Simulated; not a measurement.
# LaSF seen along its three axes

LaSF, tetragonal, space group P4/nmm (No. 129), a = 4.004 Å and c = 6.901 Å. This is the relaxed structure, by PBEsol.

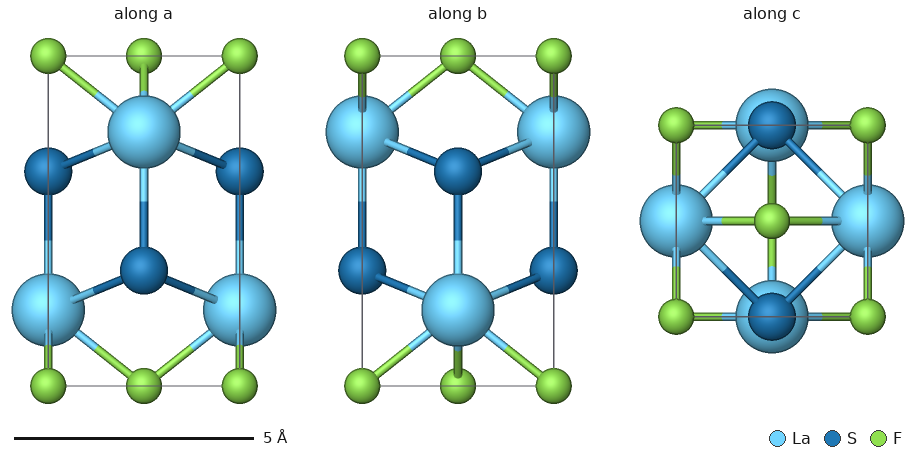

Down c the outline of the cell is a square, 4.00 Å on a side. The other two views show the cell's height c = 6.90 Å.

Atoms that lie behind one another merge in such a view: the 18 balls drawn show at 12 places down a, 12 places down b and 9 places down c.

The run says nothing on whether this crystal structure is the stable one.

Measured cost: 58 s on 1 thread of Arm Neoverse V1, shared host (cell relaxation, PBEsol, LaSF, 6 atoms, k-mesh 7×7×4, cutoff 420 eV).
